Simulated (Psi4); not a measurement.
**C4H6 (methylenecyclopropane) at BLYP/def2-SVP**

What is the vertical ionisation energy of C4H6 (methylenecyclopropane) at BLYP/def2-SVP? 

The results are computed with Psi4 1.11.

1 further run of the same task is left out (set aside as unsound or not needed).

**Measured values to compare with.**

NIST CCCBDB quotes, for the gas: dipole moment 0.4 D.

The results are compared with them further down.

**1. The molecule**

The species is C4H6 (10 atoms), meant as a singlet with charge 0. SMILES: `C=C1CC1`. The coordinates come from a PBE0-D4/def2-TZVP relaxation.

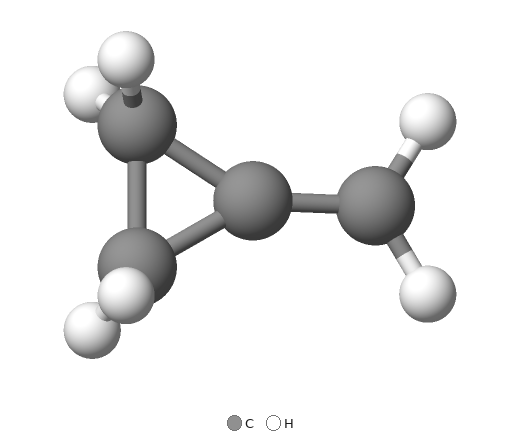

Viewed from a chosen angle; carbon grey, hydrogen white.

**2. Energy and forces at BLYP/def2-SVP**

Input file c4h6.xyz:

```xyz
10
C4H6
C     -1.246550     0.749310    -0.827290
C     -0.267200     0.160900    -0.177320
C      0.559730    -1.024530     0.014480
C      0.756050     0.233700     0.858730
H     -1.784520     0.237140    -1.617880
H     -1.546990     1.765000    -0.593050
H      0.122140    -1.892780     0.496620
H      1.316520    -1.257730    -0.727620
H      1.642590     0.831980     0.674530
H      0.448240     0.197000     1.898790
```

Input file calc.py:

```python
import psi4

psi4.set_memory('2200 MB')
psi4.set_num_threads(1)
psi4.core.set_output_file('run.log', False)

with open('c4h6.xyz') as f:
    atoms = ''.join(f.readlines()[2:])
mol = psi4.geometry('0 1\n' + atoms + 'symmetry c1')

options = {'basis': 'def2-SVP', 'puream': True, 'e_convergence': 1e-09, 'd_convergence': 1e-08, 'scf_type': 'pk', 'dft_radial_points': 99, 'dft_spherical_points': 590}
psi4.set_options(options)

result, w = psi4.gradient('blyp', return_wfn=True)
psi4.oeprop(w, 'MULLIKEN_CHARGES', 'LOWDIN_CHARGES', 'MAYER_INDICES', title='BLYP')
print('gradient / Eh bohr^-1')
print(result.np.round(6))
print(f'energy = {w.energy():.10f} Eh')
```

The run is started by

```console
python calc.py
```

run.log:

```text
[...]
  Running in c1 symmetry.
[...]
  Nuclear repulsion =  109.841328026257159
[...]
  Multiplicity = 1
[...]
  Nalpha       = 15
  Nbeta        = 15
[...]
    Number of basis functions: 86
[...]
   @RKS iter   1:  -155.24720432647595    1.65208e-01   1.06307e-02 ADIIS/DIIS
[...]
   @RKS iter  11:  -155.75800681962684   -1.53477e-12   4.94856e-09 DIIS
[...]
    Orbital Energies [Eh]
    ---------------------
    Doubly Occupied:
       1A     -9.928865     2A     -9.928718     3A     -9.928674
       4A     -9.914564     5A     -0.776722     6A     -0.632556
       7A     -0.533329     8A     -0.468258     9A     -0.423463
      10A     -0.409331    11A     -0.377264    12A     -0.321510
      13A     -0.265803    14A     -0.248061    15A     -0.220153
[...]
  @RKS Final Energy:  -155.75800681962684
   => Energetics <=
    Nuclear Repulsion Energy =            109.8413280262571590
    One-Electron Energy =                -425.3176788391118635
    Two-Electron Energy =                 183.5329800311195072
    DFT Exchange-Correlation Energy =     -23.8146360378916206
    Empirical Dispersion Energy =           0.0000000000000000
    VV10 Nonlocal Energy =                  0.0000000000000000
    Total Energy =                       -155.7580068196268428
[...]
 Multipole Moments:
 ------------------------------------------------------------------------------------
     Multipole            Electronic (a.u.)      Nuclear  (a.u.)        Total (a.u.)
 ------------------------------------------------------------------------------------
 L = 1.  Multiply by 2.5417464519 to convert [e a0] to [Debye]
 Dipole X            :         -0.2938924            0.4120741            0.1181817
 Dipole Y            :          0.1774049           -0.2484925           -0.0710876
 Dipole Z            :         -0.1949954            0.2734950            0.0784995
 Magnitude           :                                                    0.1586901
[...]
  -Total Gradient:
     Atom            X                  Y                   Z
    ------   -----------------  -----------------  -----------------
       1        0.009938007515    -0.005978032166     0.006585126329
       2       -0.003351246704     0.002041469005    -0.002214780028
       3       -0.001990407138     0.005399095511     0.000875247405
       4       -0.003186288945    -0.002315768396    -0.004307682149
       5        0.006231012770     0.004985249842     0.008661633139
       6        0.003736503368    -0.010981512097    -0.002042155803
       7        0.004506869353     0.010629265638    -0.004884536043
       8       -0.008491175715     0.003715513684     0.008429977395
       9       -0.010192875981    -0.007204605189     0.001108845081
      10        0.002799655788    -0.000290707921    -0.012211638902
[...]
  Mulliken Charges: (a.u.)
   Center  Symbol    Alpha    Beta     Spin     Total
       1     C     3.00244  3.00244  0.00000 -0.00487
       2     C     3.02339  3.02339  0.00000 -0.04678
       3     C     2.99416  2.99416  0.00000  0.01168
       4     C     2.99416  2.99416  0.00000  0.01168
       5     H     0.50782  0.50782  0.00000 -0.01565
       6     H     0.50782  0.50782  0.00000 -0.01564
       7     H     0.49255  0.49255  0.00000  0.01489
       8     H     0.49255  0.49255  0.00000  0.01489
       9     H     0.49255  0.49255  0.00000  0.01490
      10     H     0.49255  0.49255  0.00000  0.01490
[...]
```

The script printed:

```text
gradient / Eh bohr^-1
[[ 0.009938 -0.005978  0.006585]
 [-0.003351  0.002041 -0.002215]
 [-0.00199   0.005399  0.000875]
 [-0.003186 -0.002316 -0.004308]
 [ 0.006231  0.004985  0.008662]
 [ 0.003737 -0.010982 -0.002042]
 [ 0.004507  0.010629 -0.004885]
 [-0.008491  0.003716  0.00843 ]
 [-0.010193 -0.007205  0.001109]
 [ 0.0028   -0.000291 -0.012212]]
energy = -155.7580068196 Eh
```

It took 15 s on 1 thread of Intel Xeon 6975P-C (Granite Rapids), shared host; peak memory 0.95 GiB.

**3. The doublet cation: the energy at UBLYP/def2-SVP**

Input file input.inp:

```
memory 2.2 GB

molecule geom {
  1 2
  C
  C 1 1.314463
  C 2 1.458028 1 148.38186
  C 2 1.457992 1 148.42113 3 -179.97703
  H 1 1.084787 2 121.23259 4 -179.99495
  H 1 1.084785 5 117.52188 2 -179.99236
  H 3 1.085266 2 118.69947 1 -73.37819
  H 3 1.085277 7 114.39593 2 -148.15507
  H 4 1.085275 2 118.69993 1 -73.4053
  H 4 1.085274 9 114.39247 2 -148.15121
  symmetry c1
  no_reorient
  no_com
}

set {
  basis                def2-SVP
  reference            uks
  puream               true
  e_convergence        1e-09
  d_convergence        1e-08
  scf_type             pk
  dft_radial_points    99
  dft_spherical_points 590
  maxiter              100
}

energy_value, wavefunction = energy('blyp', return_wfn=True)
oeprop(wavefunction, 'QUADRUPOLE', 'MULLIKEN_CHARGES', 'MAYER_INDICES', title='BLYP')
```

The run is started by

```console
psi4 -i input.inp -o input.out -n 1
```

input.out:

```text
[...]
  Running in c1 symmetry.
[...]
  Nuclear repulsion =  109.841319143534520
[...]
  Multiplicity = 2
[...]
  Nalpha       = 15
  Nbeta        = 14
[...]
    Number of basis functions: 86
[...]
   @UKS iter   1:  -155.09634235950779    3.16069e-01   8.53731e-03 ADIIS/DIIS
[...]
   @UKS iter  13:  -155.40756940671730   -2.93880e-11   5.31848e-09 DIIS
[...]
   @S^2 Observed:                7.515004243E-01
[...]
    Orbital Energies [Eh]
    ---------------------
    Alpha Occupied:
       1A    -10.237556     2A    -10.232622     3A    -10.160000
       4A    -10.159961     5A     -1.039144     6A     -0.936173
       7A     -0.763957     8A     -0.721060     9A     -0.672512
      10A     -0.662797    11A     -0.651164    12A     -0.543758
      13A     -0.528699    14A     -0.503294    15A     -0.500844
    Alpha Virtual:
      16A     -0.306620    17A     -0.144789    18A     -0.133470
      19A     -0.122302    20A     -0.091218    21A     -0.088878
      22A     -0.051494    23A     -0.029807    24A     -0.023724
      25A      0.016608    26A      0.061717    27A      0.075090
[...]
  @UKS Final Energy:  -155.40756940671730
   => Energetics <=
    Nuclear Repulsion Energy =            109.8413191435345198
    One-Electron Energy =                -417.5648462802583936
    Two-Electron Energy =                 175.8376560602384302
    DFT Exchange-Correlation Energy =     -23.5216983302318567
    Empirical Dispersion Energy =           0.0000000000000000
    VV10 Nonlocal Energy =                  0.0000000000000000
    Total Energy =                       -155.4075694067173004
[...]
 Multipole Moments:
 ------------------------------------------------------------------------------------
     Multipole            Electronic (a.u.)      Nuclear  (a.u.)        Total (a.u.)
 ------------------------------------------------------------------------------------
 L = 1.  Multiply by 2.5417464519 to convert [e a0] to [Debye]
 Dipole X            :          0.0003336           -0.0003255            0.0000082
 Dipole Y            :          0.0008052           -0.0007444            0.0000608
 Dipole Z            :         -1.1932913            0.5534917           -0.6397996
 Magnitude           :                                                    0.6397996
 L = 2.  Multiply by 1.3450342976 to convert [e a0^2] to [Debye ang]
 Quadrupole XX       :        -26.8659528           11.8864387          -14.9795141
 Quadrupole XY       :          0.0088277           -0.0097319           -0.0009043
[...]
  Mulliken Charges: (a.u.)
   Center  Symbol    Alpha    Beta     Spin     Total
       1     C     3.20657  2.58548  0.62109  0.20795
       2     C     3.15838  2.82696  0.33142  0.01466
       3     C     2.98637  2.98349  0.00288  0.03015
       4     C     2.98636  2.98347  0.00289  0.03018
       5     H     0.42849  0.45336 -0.02487  0.11815
       6     H     0.42848  0.45335 -0.02487  0.11817
       7     H     0.45133  0.42851  0.02282  0.12016
       8     H     0.45136  0.42843  0.02292  0.12021
       9     H     0.45132  0.42851  0.02282  0.12017
      10     H     0.45135  0.42844  0.02291  0.12020
[...]
```

It took 22 s on 1 thread of Intel Xeon 6975P-C (Granite Rapids), shared host; peak memory 0.94 GiB.

**4. Results**

Level: BLYP/def2-SVP.

| quantity | value |
| --- | --- |
| singlet C4H6: total energy | -155.75801 Eh |
| singlet C4H6: dipole moment | 0.40 D |
| singlet C4H6: HOMO energy | -5.99 eV |
| singlet C4H6: LUMO energy | -0.51 eV |
| singlet C4H6: HOMO–LUMO gap | 5.48 eV |
| singlet C4H6: largest force on an atom | 0.686 eV/Å |
| doublet cation: total energy | -155.40757 Eh |
| doublet cation: HOMO energy (highest over α and β) | -13.58 eV |
| doublet cation: LUMO energy (lowest over α and β) | -13.02 eV |
| doublet cation: ⟨S²⟩ | 0.751 |
| vertical ionisation energy (to the doublet cation) | 9.536 eV |

**Reading.** The vertical ionisation energy comes to 9.54 eV (220 kcal/mol). The largest force (singlet C4H6) is 0.69 eV/Å: the shape isn't a stationary point for this species at this level. −ε(HOMO) before ionisation, 5.99 eV, is 3.55 eV below this ionisation energy. At BLYP/def2-SVP: Experiment gives 0.40 D for the dipole moment (NIST CCCBDB), so the computed value is within 0.01 D. Mulliken charges (doublet cation) run from +0.01 on C2 to +0.21 on C1; they depend strongly on the basis.
